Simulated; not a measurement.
## Collinear magnetic orders of hypothetical LiCoI3

Does hypothetical LiCoI3 prefer parallel or opposed moments?

Calculated with an electronic-structure code; LDA with U = 3.5 eV on Co d; plane-wave spin-polarised DFT, collinear, default PAW files, relaxation of atoms and cell.

In doubt: warnings of the run leave room for a lower electronic state (step 2), so energies may not be the lowest and differences between runs may mislead.

## 1. Starting point

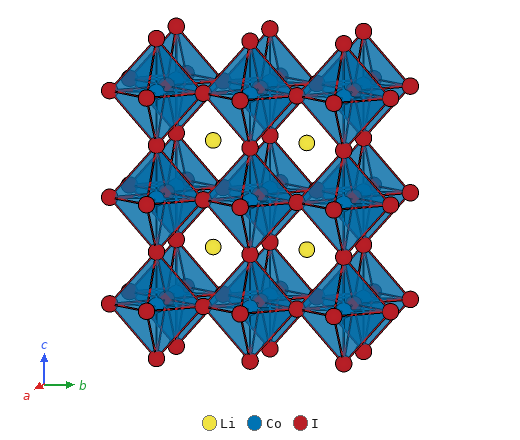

Start, viewed slightly off an axis; lithium yellow, cobalt blue, iodine red. 1×2×2 cells are drawn. Some periodic images of atoms are drawn too.

Structure file:

```cif
data_structure
_symmetry_space_group_name_H-M 'P 1'
_symmetry_Int_Tables_number 1
_cell_length_a 4.1379
_cell_length_b 4.1379
_cell_length_c 4.6504
_cell_angle_alpha 90.000
_cell_angle_beta 90.000
_cell_angle_gamma 90.000
_cell_volume 79.63
loop_
_atom_site_label
_atom_site_type_symbol
_atom_site_fract_x
_atom_site_fract_y
_atom_site_fract_z
_atom_site_occupancy
Li1 Li 0.50000 0.50000 0.50000 1
Co2 Co 0.00000 0.00000 0.00000 1
I3 I 0.00000 0.00000 0.50000 1
I4 I 0.00000 0.50000 0.00000 1
I5 I 0.50000 0.00000 0.00000 1
```

## 2. A first, coarse relaxation

Cell and atoms are relaxed together, until forces and stress fall under their thresholds.

input.yaml

```yaml
crystal:
  lattice:
    - [4.137895, 0.0, 0.0]
    - [0.0, 4.137895, 0.0]
    - [0.0, 0.0, 4.650407]
  atoms:
    - { symbol: Li, position: [0.5, 0.5, 0.5] }
    - { symbol: Co, position: [0.0, 0.0, 0.0], spin: 3.0 }
    - { symbol: I, position: [0.0, 0.0, 0.5] }
    - { symbol: I, position: [0.0, 0.5, 0.0] }
    - { symbol: I, position: [0.5, 0.0, 0.0] }
magnetization:
  spin_polarized: true
kpoints:
  mp_grid: { grid: [6, 6, 6] }
hamiltonian:
  xc: lda
  hubbard: { sites: [{ species: Co, l: d, u_eff: 3.5 }] }
scf:
  occupations: { method: fermi_dirac, width: 0.05 }
  lower_state_search: "off"
relax:
  adjacent_minimum: "off"
  f_tol: 0.05
  max_steps: 40
  cell: { stress_tol: 0.5 }
```

The run is started by

```console
dft run input.yaml --threads 2 --pin off --max-ram 5120MiB --backend cpu --events-out ev --progress --plain --runs-dir out
```

Numbers of over 12 decimals in the logs are rounded to 6 here.

Output:

```text
Li: projections on atomic orbitals take those of the free atom 1s2 2s1, of charge +0.00 (hamiltonian.pseudopotentials.projection_atoms); the dataset's partial waves leave at most 8.9e-11 of an orbital's norm unspanned inside its sphere
Co: projections on atomic orbitals take those of the free atom [Ne] 3s2 3p6 3d7 4s2, of charge +0.00 (hamiltonian.pseudopotentials.projection_atoms); the dataset's partial waves leave at most 1.4e-6 of an orbital's norm unspanned inside its sphere
I: projections on atomic orbitals take those of the free atom [Kr] 4d10 5s2 5p5, of charge +0.00 (hamiltonian.pseudopotentials.projection_atoms); the dataset's partial waves leave at most 9.4e-6 of an orbital's norm unspanned inside its sphere
Engine: dft, aarch64-unknown-linux-gnu
Pseudopotentials: kind: paw
Pseudopotential: Li, paw, valence charge 3, recommended cutoff 420 eV (normal), Li.paw
Pseudopotential: Co, paw, valence charge 17, recommended cutoff 420 eV (normal), Co.paw
Pseudopotential: I, paw, valence charge 17, recommended cutoff 420 eV (normal), I.paw
Functional definition: SPW92
  exchange = slater_x
  correlation = pw_c
Crystal: 5 atoms, lattice volume = 79.625 Å³
Basis set: ecut = 420 eV, 1543 PW (Γ)
Bands: 45, of which v1, the nominal top of the filled ones, is band 36 counted from 1 (35 counted from 0)
Symmetry: 16 space group operations
Space group: P4/mmm (ITA 123), of the structure as read, at distance tolerance 4.3e-5 Å
Magnetic group: BNS 123.339 (UNI 999), of the structure as read, at distance tolerance 4.3e-5 Å
k-points: 40 of 216
Non-local potential: Li, projectors of the file, l = 0: 3, l = 1: 2, l = 2: 1
Non-local potential: Co, projectors of the file, l = 0: 3, l = 1: 2, l = 2: 3, l = 3: 1
Non-local potential: I, projectors of the file, l = 0: 2, l = 1: 2, l = 2: 2, l = 3: 2
PAW form: soft (Blöchl's): semilocal exchange-correlation on the pseudo side does not see the compensation charge
PAW frozen core: Co, regenerated for the run's functional, and the local potential with it (the file was generated under x = pbe(κ = 0.804, μ = 0.219515), c = pbe(β = 0.066725))
PAW frozen core: I, regenerated for the run's functional, and the local potential with it (the file was generated under x = pbe(κ = 0.804, μ = 0.219515), c = pbe(β = 0.066725))
PAW one-centre angular grid: Li, 110 points (default); XC on 64 Gauss nodes
PAW one-centre angular grid: Co, 590 points (default); XC on 64 Gauss nodes
PAW one-centre angular grid: I, 590 points (default); XC on 64 Gauss nodes
Initial density: superposition of atomic densities (chi_scale 0.1, normalization cell, long waves kept (reshape's long-wave potential 0.00 eV rms))
Starting moments: Σ|m| = 3 μB on 1 of 5 sites
Initial wavefunctions: pseudopotential atomic-orbital guess
Functional: x = slater, c = lda
SCF iter   1: F=—  HF=-27329.007969 eV  |F-HF|=—  |Δ(HF+E_count)|=         —  Δρ=2.95e-1 (↑3.41e-2 ↓2.95e-1)  dr2=6.80e1  dr2_m=1.35e1  M=0.332 μB ∫|m|=0.372 μB  β_m=0.30  ethr=3.10e-3  ⟨swp⟩=9.7  Hψ=17751  notcnv=0  defer=18
preconditioner: auto → Kerker (q_TF=auto, 2.677 Å⁻¹)  [metal: Δε(μ)=0.039 eV  Ē_g=13.799 eV  σ=0.050 eV  W_gap=0.19  n_scr=26 (ndim 8)  ℏωp=23.2 eV  f_vac=0.000  D(μ)=2.38/eV (n_scr^D=18)]
spin=Collinear: Kerker preconditioning applied to the charge; magnetization (m = ρ↑ − ρ↓) channel mixes plain (no charge-response kernel on spin).
SCF iter   2: F=—  HF=-27320.409450 eV  |F-HF|=—  |Δ(HF+E_count)|=    8.60e0  Δρ=1.30e-1 (↑9.71e-2 ↓1.30e-1)  dr2=5.88e0  dr2_m=8.96e0  M=0.784 μB ∫|m|=0.881 μB  β_m=0.30  ethr=3.10e-3  ⟨swp⟩=3.6  Hψ=8949  notcnv=0  defer=266
Mixer restart at iter 2: flushing history
[...]
relax step   4: F+E_penalty+E_count = -27329.67380798 eV  Δ(F+E_penalty+E_count) = -1.666e0 eV  max|allowed force component| = 5.049e-30 eV/Å  Δτ_max = 0.0000 Å  P = +13.467 GPa  Ω = 114.712 Å³  energy of the carried Pulay correction = -1.634e-2 eV  (106 SCF iters, dr2 threshold 5.00e-7 eV, accepted)
[...]
relax step   6: F+E_penalty+E_count = -27330.84640066 eV  Δ(F+E_penalty+E_count) = -6.227e-1 eV  max|allowed force component| = 1.254e-29 eV/Å  Δτ_max = 0.0000 Å  P = +7.133 GPa  Ω = 127.995 Å³  stress off target by 8.43e0 GPa  SCF on the basis re-selected at this cell (its energy is not comparable with the rows above)  (11 SCF iters)
[...]
relax step   8: F+E_penalty+E_count = -27331.24534236 eV  Δ(F+E_penalty+E_count) = -1.276e-1 eV  max|allowed force component| = 5.128e-30 eV/Å  Δτ_max = 0.0000 Å  P = +0.638 GPa  Ω = 145.021 Å³  energy of the carried Pulay correction = -8.721e-3 eV  (10 SCF iters, dr2 threshold 5.00e-7 eV, accepted)
[...]
relax step  10: F+E_penalty+E_count = -27331.26902961 eV  Δ(F+E_penalty+E_count) = -9.975e-3 eV  max|allowed force component| = 2.019e-29 eV/Å  Δτ_max = 0.0000 Å  P = +0.005 GPa  Ω = 147.334 Å³  stress off target by 2.37e-1 GPa  SCF on the basis re-selected at this cell (its energy is not comparable with the rows above)  (8 SCF iters)
basis re-selected at this cell: Δ(F+E_penalty+E_count) = -9.975e-3 eV, ΔP = +0.043 GPa vs the last step (what re-selecting the basis moved, of the pressure what is left beyond the Pulay correction that the steps carried, after the strain that the cell walked since its last selection, with what the two solves' SCF thresholds leave and, on support functions, any second-order correction that the steps lacked; it is no m [...]
SCF converged after 8 iterations
Magnetization: -1.2360 μB (34.8820 up, 36.1180 down)
Absolute magnetization: 1.7791 μB (∫|ρ↑−ρ↓|, with the PAW one-centre terms)
Spin contamination: 0.2338 ħ² per cell (⟨S²⟩ above its minimum at these occupations)
Per-site moments (μB) at R_I (Å): [(0.00178136, 1.534980), (-1.475746, 1.085395), (0.057044, 1.097258), (0.055990, 1.085395), (0.055990, 1.085395)]
Free energy (F): -27331.269030 eV
Harris-Foulkes:  -27331.269030 eV  (|F-HF|=2.26e-10)
Internal energy: -27331.246431 eV  (E = F + TS)
E sigma→0 (E₀):  -27331.257730 eV
Entropy (-TS):   -0.022599 eV (-4.520 meV/atom)
Fermi energy:    6.249080 eV
--- Per-component energies (eV) ---
  E_band       = -1632.549178
  E_kinetic    = 1044.004563
  E_local      = -11710.429925  (includes V_loc(G=0)·N_el)
  E_nonlocal   = 183.983381
  E_hartree    = 5617.971038
  E_xc         = -548.127492
  E_vxc        = -601.779886  (∫ρ·V_xc dr)
  E_hubbard    = 1.001582  (on-site DFT+U / exact-exchange correction)
  E_vhub       = -11.888827  (the Hubbard potential's part of the band-sum identity)
  E_paw        = -15458.601609  (= ΣΔE_a)
  E_vpaw       = -1772.379975  (= ΣTr[D̂ρ^β])
  E_aug_tail   = 0.000179  (compensation charges beyond the density's cutoff)
  E_ewald      = -6463.810043
  E_core_change = 2.761896  (= ΣΔE_core)
  E_smearing   = -0.022599  (= −TS)
  E_closure    = -0.000000  (closes the sum)
  Σ components = -27331.269030   (vs F -27331.269030, Δ=0.00e0)
--- Forces (eV/Å), atoms counted from 1 ---
  atom   1  Li     0.00000000     0.00000000     0.00000000
  atom   2  Co     0.00000000    -0.00000000     0.00000000
  atom   3  I     -0.00000000     0.00000000     0.00000000
  atom   4  I     -0.00000000     0.00000000     0.00000000
  atom   5  I     -0.00000000     0.00000000     0.00000000
  max |Σ_I F_I| component: 2.52e-29 eV/Å
--- Stress (GPa, compression-positive) ---
        0.125457       0.000000       0.000000
        0.000000       0.125457       0.000000
        0.000000       0.000000      -0.236586
  P = ⅓ Tr σ = 0.0048 GPa (0.048 kbar)
Occupation matrices written to <dir>
--- Relaxed structure (8 steps of the walk, 8 accepted, 2 SCFs on fresh bases) ---
  F+E_penalty+E_count = -27331.26902961 eV   max|allowed force component| = 2.019e-29 eV/Å   (the final SCF, on the basis selected at the relaxed cell)
  cell:  # Å, volume = 147.3338 Å³
    - [5.262522, 0, 0.0]
    - [0, 5.262522, 0.0]
    - [0.0, 0.0, 5.320036]
  atoms:
    - { symbol: Li, position: [0.500000, 0.500000, 0.500000] }
    - { symbol: Co, position: [0, 0, 0.0] }
    - { symbol: I, position: [0, 0, 0.500000] }
    - { symbol: I, position: [0, 0.500000, 0.0] }
    - { symbol: I, position: [0.500000, 0, 0.0] }
```

It took 3.3 min on 2 threads of Arm Neoverse V2, shared host; peak memory 1 GiB.

The steps of the relaxation:

```
step  energy less that of the first step (eV)  largest force component (eV/Å)  pressure (GPa)  volume (Å³)
   1                                   0.0000                          0.0000           88.39        79.63
   2                                  -4.7262                          0.0000           51.39        90.34
   3                                  -7.6588                          0.0000           27.29       102.31
   4                                  -9.3251                          0.0000           13.47       114.71
   5                                  -9.8750                          0.0000           -0.29       128.00
  6*                                 -10.4977                          0.0000            7.13       128.00
   7                                 -10.7690                          0.0000            3.63       135.78
   8                                 -10.8967                          0.0000            0.64       145.02
   9                                 -10.9104                          0.0000           -0.04       147.33
 10*                                 -10.9204                          0.0000            0.00       147.33
```

Relaxation steps marked * repeat the geometry before them on a plane-wave basis chosen anew for their cell, so energy and pressure can jump there.

Forces are held to the 16 operations that the run works with; a distortion that breaks them can't arise in this run.

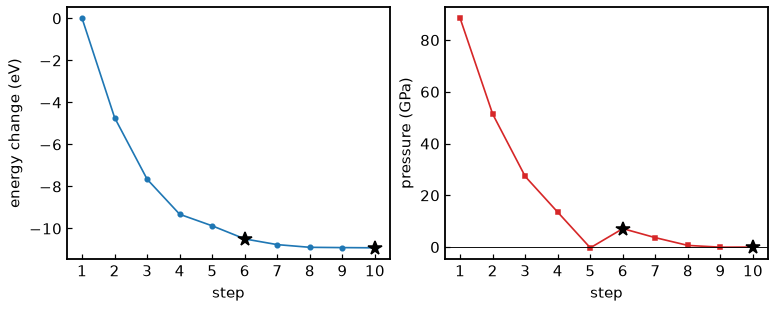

Energy and pressure along the relaxation. Stars mark steps on a basis chosen anew.

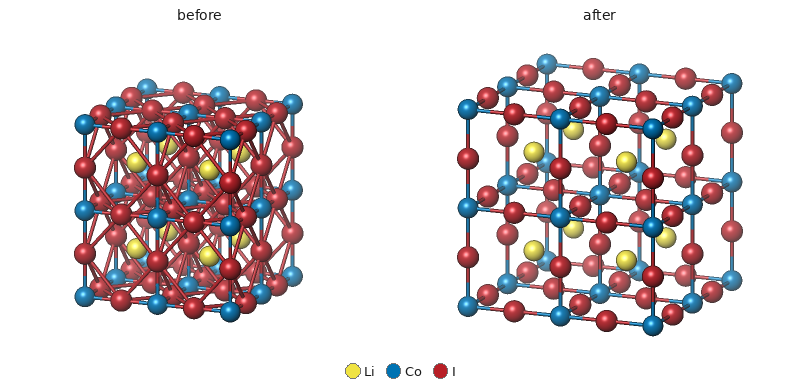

The structure before and after the relaxation, drawn at the same scale.

```
     cell as run  before  after   change
           a (Å)   4.138  5.263  +27.2 %
           b (Å)   4.138  5.263  +27.2 %
           c (Å)   4.650  5.320  +14.4 %
volume (Å³/atom)   15.93  29.47  +85.0 %
```

Final coordinates:

```xyz
5
Lattice="5.2625 0.0000 0.0000 0.0000 5.2625 0.0000 0.0000 0.0000 5.3200" Properties=species:S:1:pos:R:3 pbc="T T T"
Li    2.6313    2.6313    2.6600
Co    0.0000    0.0000    0.0000
I     0.0000    0.0000    2.6600
I     0.0000    2.6313    0.0000
I     2.6313    0.0000    0.0000
```

The relaxation ends with a pressure of 0.00 GPa.

## 3. Relaxing the structure

This relaxation starts from the cell in which the run before ended, with a plane-wave basis chosen for that cell.

input.yaml, the sections that differ from step 2:

```yaml
crystal:
  lattice:
    - [5.26252156, 0.0, 0.0]
    - [0.0, 5.26252156, 0.0]
    - [0.0, 0.0, 5.32003638]
  atoms:
    - { symbol: Li, position: [0.5, 0.5, 0.5] }
    - { symbol: Co, position: [0.0, 0.0, 0.0], spin: 3.0 }
    - { symbol: I, position: [0.0, 0.0, 0.5] }
    - { symbol: I, position: [0.0, 0.5, 0.0] }
    - { symbol: I, position: [0.5, 0.0, 0.0] }
relax:
  adjacent_minimum: "off"
  f_tol: 0.01
  max_steps: 60
  cell: {}
# magnetization, kpoints, hamiltonian, scf: as in step 2
```

Output:

```text
[...]
Crystal: 5 atoms, lattice volume = 147.334 Å³
Basis set: ecut = 420 eV, 2913 PW (Γ)
Bands: 45, of which v1, the nominal top of the filled ones, is band 36 counted from 1 (35 counted from 0)
Symmetry: 16 space group operations
[...]
k-points: 40 of 216
[...]
Starting moments: Σ|m| = 3 μB on 1 of 5 sites
[...]
SCF iter   1: F=—  HF=-27341.022660 eV  |F-HF|=—  |Δ(HF+E_count)|=         —  Δρ=2.34e-1 (↑3.19e-2 ↓2.34e-1)  dr2=9.34e1  dr2_m=1.44e1  M=0.434 μB ∫|m|=0.451 μB  β_m=0.30  ethr=3.10e-3  ⟨swp⟩=8.9  Hψ=16860  notcnv=0  defer=15
[...]
SCF iter  17: F=-27331.269030 eV  HF=-27331.269030 eV  |F-HF|=3.78e-10  |Δ(HF+E_count)|=   1.10e-8  Δρ=3.74e-7 (↑3.40e-7 ↓3.74e-7)  dr2=1.19e-9  dr2_m=1.62e-11  M=1.236 μB ∫|m|=1.777 μB  ethr=1.41e-10  ⟨swp⟩=4.0  Hψ=10422  notcnv=0
SCF 1 converged in 17 iterations: F = -27331.269030 eV  dr2 = 1.19e-9
[...]
relax step   1: F+E_penalty+E_count = -27331.26902961 eV  Δ(F+E_penalty+E_count) = +0.000e0 eV  max|allowed force component| = 2.931e-28 eV/Å  Δτ_max = 0.0000 Å  P = +0.005 GPa  Ω = 147.334 Å³  (17 SCF iters, dr2 threshold 1.00e-7 eV, accepted)
[...]
relax step   2: F+E_penalty+E_count = -27331.26976037 eV  Δ(F+E_penalty+E_count) = -7.308e-4 eV  max|allowed force component| = 8.102e-29 eV/Å  Δτ_max = 0.0000 Å  P = -0.006 GPa  Ω = 147.360 Å³  energy of the carried Pulay correction = -6.674e-6 eV  (7 SCF iters, dr2 threshold 1.40e-7 eV, accepted)
[...]
relax step   4: F+E_penalty+E_count = -27331.27023424 eV  Δ(F+E_penalty+E_count) = +2.704e-5 eV  max|allowed force component| = 5.064e-28 eV/Å  Δτ_max = 0.0000 Å  P = +0.032 GPa  Ω = 147.190 Å³  stress off target by 3.70e-2 GPa  SCF on the basis re-selected at this cell (its energy is not comparable with the rows above)  (7 SCF iters)
basis re-selected at this cell: Δ(F+E_penalty+E_count) = +2.704e-5 eV, ΔP = -0.000 GPa vs the last step (what re-selecting the basis moved, of the pressure what is left beyond the Pulay correction that the steps carried, after the strain that the cell walked since its last selection, with what the two solves' SCF thresholds leave and, on support functions, any second-order correction that the steps lacked; it is no m [...]
SCF converged after 7 iterations
Magnetization: 1.2343 μB (36.1171 up, 34.8829 down)
Absolute magnetization: 1.7781 μB (∫|ρ↑−ρ↓|, with the PAW one-centre terms)
[...]
Per-site moments (μB) at R_I (Å): [(-0.00181577, 1.539994), (1.475350, 1.088818), (-0.056363, 1.088818), (-0.056389, 1.089063), (-0.056389, 1.089063)]
Free energy (F): -27331.270234 eV
[...]
Internal energy: -27331.247694 eV  (E = F + TS)
E sigma→0 (E₀):  -27331.258964 eV
Entropy (-TS):   -0.022541 eV (-4.508 meV/atom)
Fermi energy:    6.260770 eV
[...]
--- Stress (GPa, compression-positive) ---
        0.029327       0.000000       0.000000
        0.000000       0.029327       0.000000
        0.000000       0.000000       0.037001
  P = ⅓ Tr σ = 0.0319 GPa (0.319 kbar)
Occupation matrices written to <dir>
--- Relaxed structure (3 steps of the walk, 3 accepted, 1 SCFs on fresh bases) ---
[...]
cell:  # Å, volume = 147.1903 Å³
    - [5.280303, 0, 0.0]
    - [0, 5.280303, 0.0]
    - [0.0, 0.0, 5.279118]
  atoms:
    - { symbol: Li, position: [0.5, 0.5, 0.500000] }
    - { symbol: Co, position: [0, 0, 0.0] }
    - { symbol: I, position: [0, 0, 0.500000] }
    - { symbol: I, position: [0, 0.5, 0.0] }
    - { symbol: I, position: [0.5, 0, 0.0] }
```

Elapsed: 60 s, on 2 threads; peak memory 0.79 GiB.

Relaxation path:

```
step  energy less that of the first step (eV)  largest force component (eV/Å)  pressure (GPa)  volume (Å³)
   1                                   0.0000                          0.0000            0.00       147.33
   2                                  -0.0007                          0.0000           -0.01       147.36
   3                                  -0.0012                          0.0000            0.03       147.19
  4*                                  -0.0012                          0.0000            0.03       147.19
```

Relaxation steps marked * repeat the geometry before them on a plane-wave basis chosen anew for their cell, so energy and pressure can jump there.

Forces are held to the 16 operations that the run works with; a distortion that breaks them can't arise in this run.

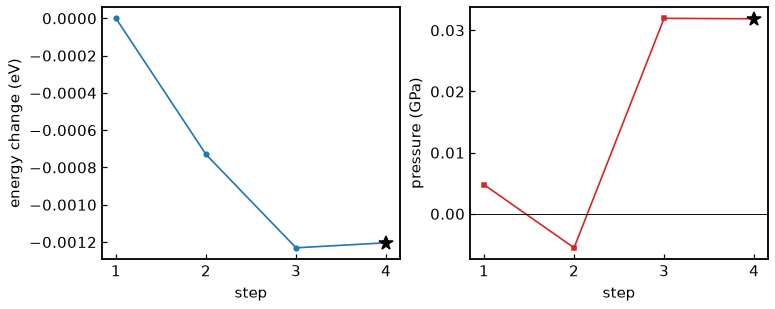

Energy and pressure along the relaxation. Stars mark steps on a basis chosen anew.

```
conventional cell, symmetrised  before  after  change
                         a (Å)   5.263  5.280  +0.3 %
                         b (Å)   5.263  5.280  +0.3 %
                         c (Å)   5.320  5.280  -0.8 %
              volume (Å³/atom)   29.47  29.44  -0.1 %
```

The relaxed structure:

```xyz
5
Lattice="5.2803 0.0000 0.0000 0.0000 5.2803 0.0000 0.0000 0.0000 5.2791" Properties=species:S:1:pos:R:3 pbc="T T T"
Li    2.6402    2.6402    2.6396
Co    0.0000    0.0000    0.0000
I     0.0000    0.0000    2.6396
I     0.0000    2.6402    0.0000
I     2.6402    0.0000    0.0000
```

The relaxation ends with a pressure of 0.03 GPa.

[end of part 1 of 2]

[Logs and program files are shortened in this print: banners, set-up blocks, solver, clock and traceback lines can be left out without a mark of their own.]

[Logs are printed without paths, hosts, clocks, repeated set-up lines and the standing remarks that a program may print on its own settings, such as how far it seeks lower states.]

[Hosts, paths, dates, database ids (printed as entryN), source tags and the programs' standing remarks are cut or masked in the printed files.]

[Where a cell is said to come from a database of computed structures, the database is the Materials Project.]
